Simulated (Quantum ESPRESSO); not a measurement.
# Sn (Fd-3m): functionals and potentials for phonons, part 2 of 3

Wanted: the same phonon run on Sn (Fd-3m) at several levels.

Quantum ESPRESSO 7.5; DFT LDA, scalar-relativistic, plane waves, PseudoDojo norm-conserving pseudopotentials.

So far. Step 5 (Linear response at Γ): The acoustic modes at Γ come out as far as 0.9 cm⁻¹ from zero, where they should vanish, a small numerical error.

The database entry behind the starting cell differs from later determinations by our own check (about 0.3 % short, nanocrystals), so it need not match the best structure at ambient conditions.

**6. Modes with the sum rule**

A rigid shift of the crystal must cost nothing, but grids and finite bases break this; the acoustic sum rule is imposed before the matrix is diagonalised again.

The input, dynmat.in:

```
&INPUT
  fildyn = 'g.dyn'
  asr    = 'simple'
  fileig = 'dynmat.eig'
/
```

Run with:

```sh
> dynmat.x -in dynmat.in > dynmat.out
```

The log of the run:

```text
[banner, memory and clock lines left out]
Program DYNMAT v.7.5

     Reading Dynamical Matrix from file g.dyn
     ...Force constants read
     ...epsilon and Z* not read (not found on file)
     A direction for q was not specified:TO-LO splitting will be absent

     Polarizability (A^3 units)
     multiply by 1.000000 for Clausius-Mossotti correction
         0.000000    0.000000    0.000000
         0.000000    0.000000    0.000000
         0.000000    0.000000    0.000000

     IR activities are in (D/A)^2/amu units

# mode   [cm-1]    [THz]      IR
    1      0.00    0.0000    0.0000
    2      0.00    0.0000    0.0000
    3      0.00    0.0000    0.0000
    4    186.34    5.5863    0.0000
    5    186.34    5.5863    0.0000
    6    186.34    5.5863    0.0000
```

It took 0.78 s on 1 thread of Intel Xeon at 2.50GHz (Skylake/Cascade Lake), shared host.

Unit eigenvectors of the mass-weighted matrix after the sum rule; no LO-TO term. Modes at Γ:

```csv
mode,frequency (cm⁻¹),symmetry
1,0.0,acoustic
2,0.0,acoustic
3,0.0,acoustic
4,186.3,T2g
5,186.3,T2g
6,186.3,T2g
```

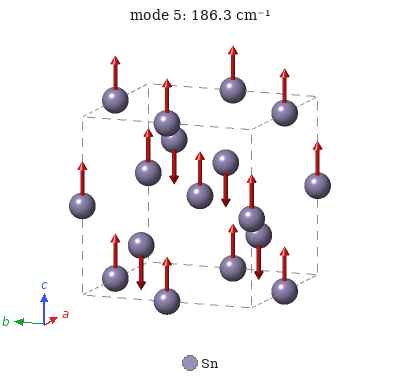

Displacement patterns of mode 5 at Γ; arrows are exaggerated. Some periodic images of atoms are drawn too.

The rule moves no optical mode by more than 0.1 cm⁻¹.

**7. Relaxing the cell and atoms, PBE, PseudoDojo NC**

Each level has its own equilibrium cell, and frequencies belong to that cell.

The potential files change with the level, under the same file names as before.

This step: DFT PBE, scalar-relativistic, plane waves, PseudoDojo norm-conserving pseudopotentials (Quantum ESPRESSO 7.5).

The input, relax.in:

```
&CONTROL
  calculation   = 'vc-relax'
  prefix        = 'x'
  outdir        = './tmp'
  pseudo_dir    = './pseudo'
  tprnfor       = .true.
  tstress       = .true.
  forc_conv_thr = 2.0d-05
  etot_conv_thr = 1.0d-07
  nstep         = 40
/
&SYSTEM
  ibrav       = 0
  nat         = 2
  ntyp        = 1
  ecutwfc     = 86
  occupations = 'smearing'
  smearing    = 'mv'
  degauss     = 0.02
/
&ELECTRONS
  conv_thr         = 1.0d-11
  mixing_beta      = 0.7
  electron_maxstep = 100
/
&IONS
/
&CELL
  press_conv_thr = 0.2
/
ATOMIC_SPECIES
 Sn    118.7100  Sn.upf
CELL_PARAMETERS angstrom
     0.000000000    3.236242008    3.236242008
     3.236242008    0.000000000    3.236242008
     3.236242008    3.236242008    0.000000000
ATOMIC_POSITIONS crystal
 Sn     0.000000000   0.000000000   0.000000000
 Sn     0.250000000   0.250000000   0.250000000
K_POINTS automatic
 10 10 10 0 0 0
```

Run with:

```sh
> OMP_NUM_THREADS=1 mpirun -n 4 pw.x -nk 4 -in relax.in > relax.out
```

The log of the run:

```text
[banners, grids, parts of the stress and lines that vanish by symmetry left out]
[banner, memory and clock lines left out]
Program PWSCF v.7.5

[...]
kinetic-energy cutoff     =      86.0000  Ry
     charge density cutoff     =     344.0000  Ry
     scf convergence threshold =      1.0E-11
[...]
energy convergence thresh.=      1.0E-07
     force convergence thresh. =      2.0E-05
     press convergence thresh. =      2.0E-01
     Exchange-correlation= PBE
                           (   1   4   3   4   0   0   0)
[...]
48 Sym. Ops., with inversion, found (24 have fractional translation)
[...]
number of k points=    47  Marzari-Vanderbilt smearing, width (Ry)=  0.0200
[...]
End of self-consistent calculation
[...]
the Fermi energy is     8.1988 ev
!    total energy              =    -315.22643692 Ry
[...]
charge density cutoff     =     344.0000  Ry
     scf convergence threshold =      1.0E-13
[...]
press convergence thresh. =      2.0E-01
     Exchange-correlation= PBE
                           (   1   4   3   4   0   0   0)
[...]
48 Sym. Ops., with inversion, found (24 have fractional translation)
[...]
number of k points=    47  Marzari-Vanderbilt smearing, width (Ry)=  0.0200
[...]
End of self-consistent calculation
[...]
the Fermi energy is     7.0876 ev
!    total energy              =    -315.23115955 Ry
[...]
convergence has been achieved in  11 iterations
[...]
atom    1 type  1   force =    -0.00000000    0.00000000   -0.00000000
     atom    2 type  1   force =     0.00000000   -0.00000000    0.00000000
     Total force =     0.000000     Total SCF correction =     0.000000
[...]
total   stress  (Ry/bohr**3)                   (kbar)     P=        0.05
[...]
XML data file, charge density, pseudopotentials, collected wavefunctions
```

Wall time 9.5 min (4 MPI ranks).

Relaxation path:

| step | energy less that of the first step (eV) | largest force (eV/Å) | pressure (GPa) | volume (Å³) |
| --- | --- | --- | --- | --- |
| 1 | 0.0000 | 0.0000 | 3.73 | 67.79 |
| 2 | -0.0262 | 0.0000 | 2.76 | 69.09 |
| 3 | -0.0467 | 0.0000 | 1.80 | 70.53 |
| 4 | -0.0624 | 0.0000 | 0.52 | 72.74 |
| 5 | -0.0640 | 0.0000 | 0.04 | 73.68 |
| 6 | -0.0640 | 0.0000 | 0.00 | 73.77 |
| 7 | -0.0640 | 0.0000 | 0.00 | 73.77 |
| 8 | -0.0643 | 0.0000 | 0.01 | 73.77 |

```csv
"conventional cell, symmetrised",before,after,change
a (Å),6.472,6.657,+2.9 %
b (Å),6.472,6.657,+2.9 %
c (Å),6.472,6.657,+2.9 %
volume (Å³/atom),33.89,36.88,+8.8 %
```

The relaxed structure:

```xyz
2
Lattice="0.0000 3.3287 3.3287 3.3287 0.0000 3.3287 3.3287 3.3287 0.0000" Properties=species:S:1:pos:R:3 pbc="T T T"
Sn    0.0000    0.0000    0.0000
Sn    1.6644    1.6644    1.6644
```

This step gave:

- volume per atom: 36.88 Å³
- pressure: 0.005 GPa

The volume changes by +8.8 % from the cell with which this run began.

**8. Ground state, PBE, PseudoDojo NC**

The input, scf.in:

```
&CONTROL
  calculation = 'scf'
  prefix      = 'x'
  outdir      = './tmp'
  pseudo_dir  = './pseudo'
  tprnfor     = .true.
  tstress     = .true.
/
&SYSTEM
  ibrav       = 0
  nat         = 2
  ntyp        = 1
  ecutwfc     = 72.0
  occupations = 'smearing'
  smearing    = 'mv'
  degauss     = 0.02
/
&ELECTRONS
  conv_thr         = 1.0d-12
  mixing_beta      = 0.7
  electron_maxstep = 100
/
ATOMIC_SPECIES
 Sn    118.7100  Sn.upf
CELL_PARAMETERS angstrom
     0.000000000    3.328704034    3.328704034
     3.328704034    0.000000000    3.328704034
     3.328704034    3.328704034    0.000000000
ATOMIC_POSITIONS crystal
 Sn     0.000000000   0.000000000   0.000000000
 Sn     0.250000000   0.250000000   0.250000000
K_POINTS automatic
 12 12 12 0 0 0
```

Run with:

```sh
> OMP_NUM_THREADS=1 mpirun -n 4 pw.x -nk 4 -in scf.in > scf.out
```

The log of the run:

```text
[banners, grids, parts of the stress and lines that vanish by symmetry left out]
[banner, memory and clock lines left out]
Program PWSCF v.7.5

[...]
kinetic-energy cutoff     =      72.0000  Ry
     charge density cutoff     =     288.0000  Ry
     scf convergence threshold =      1.0E-12
[...]
Exchange-correlation= PBE
                           (   1   4   3   4   0   0   0)
[...]
48 Sym. Ops., with inversion, found (24 have fractional translation)
[...]
number of k points=    72  Marzari-Vanderbilt smearing, width (Ry)=  0.0200
[...]
End of self-consistent calculation
[...]
the Fermi energy is     7.0946 ev
!    total energy              =    -315.23122344 Ry
[...]
convergence has been achieved in   9 iterations
[...]
atom    1 type  1   force =    -0.00000000    0.00000000    0.00000000
     atom    2 type  1   force =     0.00000000    0.00000000   -0.00000000
     Total force =     0.000000     Total SCF correction =     0.000000
[...]
total   stress  (Ry/bohr**3)                   (kbar)     P=       -0.22
[...]
XML data file, charge density, pseudopotentials, collected wavefunctions
```

It took 2.1 min on 4 MPI ranks.

This step gave:

| Quantity | Value |
| --- | --- |
| pressure | -0.02200 GPa |

**9. Zone-centre response, PBE, PseudoDojo NC**

It starts from a fresh copy of the ground state of step 8.

The input, ph.in:

```
phonons
&INPUTPH
  prefix       = 'x'
  outdir       = './tmp'
  fildyn       = 'g.dyn'
  tr2_ph       = 1.0d-18
  alpha_mix(1) = 0.4
  nmix_ph      = 8
/
0.000000000000 0.000000000000 0.000000000000
```

Run with:

```sh
> OMP_NUM_THREADS=1 mpirun -n 4 ph.x -nk 4 -in ph.in > ph.out
```

The log of the run:

```text
[banners, grids, parts of the stress and lines that vanish by symmetry left out]
[banner, memory and clock lines left out]
Program PHONON v.7.5

[...]
Exchange-correlation= PBE
                           (   1   4   3   4   0   0   0)
[...]
kinetic-energy cut-off    =      72.0000  Ry
     charge density cut-off    =     288.0000  Ry
     convergence threshold     =      1.0E-18
[...]
Exchange-correlation= PBE
                           (   1   4   3   4   0   0   0)
[...]
q = (   0.0000000   0.0000000   0.0000000 )
     49 Sym.Ops. (with q -> -q+G )
     G cutoff =  577.3123  (  40857 G-vectors)     FFT grid: ( 60, 60, 60)
     number of k points=    72  Marzari-Vanderbilt smearing, width (Ry)=  0.0200
[...]
Mode symmetry, O_h (m-3m)  point group:
[...]
Representation #   1 modes #   1   2   3
[...]
End of self-consistent calculation
     Convergence has been achieved
     Representation #   2 modes #   4   5   6
[...]
End of self-consistent calculation
     Convergence has been achieved
[...]
q = (    0.000000000   0.000000000   0.000000000 )
[...]
freq (    1) =      -0.022227 [THz] =      -0.741402 [cm-1]
     freq (    2) =      -0.022227 [THz] =      -0.741402 [cm-1]
     freq (    3) =      -0.022227 [THz] =      -0.741402 [cm-1]
     freq (    4) =       5.187645 [THz] =     173.041214 [cm-1]
     freq (    5) =       5.187645 [THz] =     173.041214 [cm-1]
     freq (    6) =       5.187645 [THz] =     173.041214 [cm-1]
[...]
Mode symmetry, O_h (m-3m)  point group:
     freq (   1-   3) =         -0.7  [cm-1]   --> T_1u G_15  G_4- I
     freq (   4-   6) =        173.0  [cm-1]   --> T_2g G_25' G_5+ R
```

Run time: 43 min. Hardware: 4 MPI ranks.

Read from the output:

* largest acoustic frequency at the zone centre before the sum rule: -0.74 cm⁻¹
* highest optical zone-centre mode (no LO-TO term): 173.0 cm⁻¹
* lowest optical zone-centre mode: 173.0 cm⁻¹

The acoustic modes at Γ come out as far as 0.7 cm⁻¹ from zero, where they should vanish, a small numerical error.

**10. Modes with the sum rule, PBE, PseudoDojo NC**

dynmat.in is that of step 6.

Run with:

```sh
> dynmat.x -in dynmat.in > dynmat.out
```

The log of the run:

```text
[banner, memory and clock lines left out]
Program DYNMAT v.7.5

     Reading Dynamical Matrix from file g.dyn
     ...Force constants read
     ...epsilon and Z* not read (not found on file)
     A direction for q was not specified:TO-LO splitting will be absent

     Polarizability (A^3 units)
     multiply by 1.000000 for Clausius-Mossotti correction
         0.000000    0.000000    0.000000
         0.000000    0.000000    0.000000
         0.000000    0.000000    0.000000

     IR activities are in (D/A)^2/amu units

# mode   [cm-1]    [THz]      IR
    1      0.00    0.0000    0.0000
    2      0.00    0.0000    0.0000
    3      0.00    0.0000    0.0000
    4    173.04    5.1877    0.0000
    5    173.04    5.1877    0.0000
    6    173.04    5.1877    0.0000
```

Wall time 0.75 s (1 thread).

Unit eigenvectors of the mass-weighted matrix after the sum rule; no LO-TO term. Modes at Γ:

```
mode  frequency (cm⁻¹)  symmetry
   1               0.0  acoustic
   2               0.0  acoustic
   3               0.0  acoustic
   4             173.0       T2g
   5             173.0       T2g
   6             173.0       T2g
```

With PBE and PseudoDojo NC the highest optical mode lies at 173 cm⁻¹, -7.1 % from the first level, in a cell 8.8 % larger.

**11. A frozen mode, PBE, PseudoDojo NC**

The atoms are moved along one mode, by 0.015 Å at most in any Cartesian component, and the restoring forces give its frequency without the response code: a check of the response kernel of this functional.

The input, frozen.in:

```
&CONTROL
  calculation = 'scf'
  prefix      = 'x'
  outdir      = './tmp'
  pseudo_dir  = './pseudo'
  tprnfor     = .true.
/
&SYSTEM
  ibrav       = 0
  nat         = 2
  ntyp        = 1
  ecutwfc     = 72.0
  occupations = 'smearing'
  smearing    = 'mv'
  degauss     = 0.02
/
&ELECTRONS
  conv_thr         = 1.0d-11
  mixing_beta      = 0.7
  electron_maxstep = 100
/
ATOMIC_SPECIES
 Sn    118.7100  Sn.upf
CELL_PARAMETERS angstrom
     0.000000000    3.328704034    3.328704034
     3.328704034    0.000000000    3.328704034
     3.328704034    3.328704034    0.000000000
ATOMIC_POSITIONS crystal
 Sn    -0.002253129   0.002253129   0.002253129
 Sn     0.252253129   0.247746871   0.247746871
K_POINTS automatic
 12 12 12 0 0 0
```

Run with:

```sh
> OMP_NUM_THREADS=1 mpirun -n 4 pw.x -nk 4 -in frozen.in > frozen.out
```

The log of the run:

```text
[banner, memory and clock lines left out]
Program PWSCF v.7.5

     Message from routine setup:
     using ibrav=0 with symmetry is DISCOURAGED, use correct ibrav instead

     G-vector sticks info

     bravais-lattice index     =            0
     lattice parameter (alat)  =       8.8959  a.u.
     unit-cell volume          =     497.7968 (a.u.)^3
     number of atoms/cell      =            2
     number of atomic types    =            1
     number of electrons       =        28.00
     number of Kohn-Sham states=           18
     kinetic-energy cutoff     =      72.0000  Ry
     charge density cutoff     =     288.0000  Ry
     scf convergence threshold =      1.0E-11
     mixing beta               =       0.7000
     number of iterations used =            8  plain     mixing
     Exchange-correlation= PBE
                           (   1   4   3   4   0   0   0)

     celldm(1)=   8.895883  celldm(2)=   0.000000  celldm(3)=   0.000000
     celldm(4)=   0.000000  celldm(5)=   0.000000  celldm(6)=   0.000000

     crystal axes: (cart. coord. in units of alat)
               a(1) = (   0.000000   0.707107   0.707107 )
               a(2) = (   0.707107   0.000000   0.707107 )
               a(3) = (   0.707107   0.707107   0.000000 )

     reciprocal axes: (cart. coord. in units 2 pi/alat)
               b(1) = ( -0.707107  0.707107  0.707107 )
               b(2) = (  0.707107 -0.707107  0.707107 )
               b(3) = (  0.707107  0.707107 -0.707107 )

     PseudoPot. # 1 for Sn read from file:
     ./pseudo/Sn.upf
     Pseudo is Norm-conserving + core correction, Zval = 14.0
     Using radial grid of 1628 points,  6 beta functions with:
                l(1) =   0
                l(2) =   0
                l(3) =   1
                l(4) =   1
                l(5) =   2
                l(6) =   2

     atomic species   valence    mass     pseudopotential
     Sn               14.00   118.71000     Sn( 1.00)

      8 Sym. Ops., with inversion, found ( 4 have fractional translation)

   Cartesian axes

     site n.     atom                  positions (alat units)
         1        Sn     tau(   1) = (   0.0031864  -0.0000000   0.0000000  )
         2        Sn     tau(   2) = (   0.3503670   0.3535534   0.3535534  )

     number of k points=   280  Marzari-Vanderbilt smearing, width (Ry)=  0.0200

     Number of k-points >= 100: set verbosity='high' to print them.

     Dense  grid:    40857 G-vectors     FFT dimensions: (  60,  60,  60)

     Initial potential from superposition of free atoms

     starting charge      27.9969, renormalised to      28.0000
     Starting wfcs are   18 randomized atomic wfcs

     per-process dynamical memory:   140.6 Mb

     Self-consistent Calculation

     iteration #  1     ecut=    72.00 Ry     beta= 0.70
     Davidson diagonalization with overlap
     ethr =  1.00E-02,  avg # of iterations =  3.9

     Threshold (ethr) on eigenvalues was too large:
     Diagonalizing with lowered threshold

     Davidson diagonalization with overlap
     ethr =  6.87E-05,  avg # of iterations =  4.2

     total energy              =    -315.22985619 Ry
     estimated scf accuracy    <       0.02255693 Ry

     iteration #  2     ecut=    72.00 Ry     beta= 0.70
     Davidson diagonalization with overlap
     ethr =  8.06E-05,  avg # of iterations =  1.0

     total energy              =    -315.23088453 Ry
     estimated scf accuracy    <       0.00134685 Ry

     iteration #  3     ecut=    72.00 Ry     beta= 0.70
     Davidson diagonalization with overlap
     ethr =  4.81E-06,  avg # of iterations =  2.9

     total energy              =    -315.23099993 Ry
     estimated scf accuracy    <       0.00003132 Ry

     iteration #  4     ecut=    72.00 Ry     beta= 0.70
     Davidson diagonalization with overlap
     ethr =  1.12E-07,  avg # of iterations =  2.1

     total energy              =    -315.23100663 Ry
     estimated scf accuracy    <       0.00000283 Ry

     iteration #  5     ecut=    72.00 Ry     beta= 0.70
     Davidson diagonalization with overlap
     ethr =  1.01E-08,  avg # of iterations =  2.2

     total energy              =    -315.23100714 Ry
     estimated scf accuracy    <       0.00000012 Ry

     iteration #  6     ecut=    72.00 Ry     beta= 0.70
     Davidson diagonalization with overlap
     ethr =  4.19E-10,  avg # of iterations =  2.2

     total energy              =    -315.23100716 Ry
     estimated scf accuracy    <       0.00000001 Ry

     iteration #  7     ecut=    72.00 Ry     beta= 0.70
     Davidson diagonalization with overlap
     ethr =  3.92E-11,  avg # of iterations =  2.8

     total energy              =    -315.23100717 Ry
     estimated scf accuracy    <          2.0E-10 Ry

     iteration #  8     ecut=    72.00 Ry     beta= 0.70
     Davidson diagonalization with overlap
     ethr =  7.15E-13,  avg # of iterations =  3.2

     End of self-consistent calculation

     Number of k-points >= 100: set verbosity='high' to print the bands.

     the Fermi energy is     7.0968 ev

!    total energy              =    -315.23100717 Ry
     estimated scf accuracy    <          5.3E-12 Ry
     smearing contrib. (-TS)   =       0.00025989 Ry
     internal energy E=F+TS    =    -315.23126705 Ry

     The total energy is F=E-TS. E is the sum of the following terms:
     one-electron contribution =    -149.29232443 Ry
     hartree contribution      =      90.02595142 Ry
     xc contribution           =     -88.12352876 Ry
     ewald contribution        =    -167.84136528 Ry

     convergence has been achieved in   8 iterations

     Forces acting on atoms (cartesian axes, Ry/au):

     atom    1 type  1   force =    -0.00763386    0.00000000   -0.00000000
     atom    2 type  1   force =     0.00763386   -0.00000000    0.00000000

     Total force =     0.010796     Total SCF correction =     0.000005

     XML data file, charge density, pseudopotentials, collected wavefunctions
```

Wall time 6.2 min (4 MPI ranks); 25 min of CPU time.

This step gave:

```yaml
frequency_from_the_forces: 173.1 cm⁻¹
frequency_from_linear_response: 173 cm⁻¹
```

The forces give 173.1 cm⁻¹ against 173.0 cm⁻¹ from linear response after the sum rule.

(Continued in part 3 of 3.)

[Host names and launcher messages were left out of these logs when they were recorded.]

[Logs are printed without paths, hosts, clocks, repeated set-up lines and the standing remarks that a program may print on its own settings, such as how far it seeks lower states.]

[Hosts, paths, dates, database ids (printed as entryN), source tags and the programs' standing remarks are cut or masked in the printed files.]
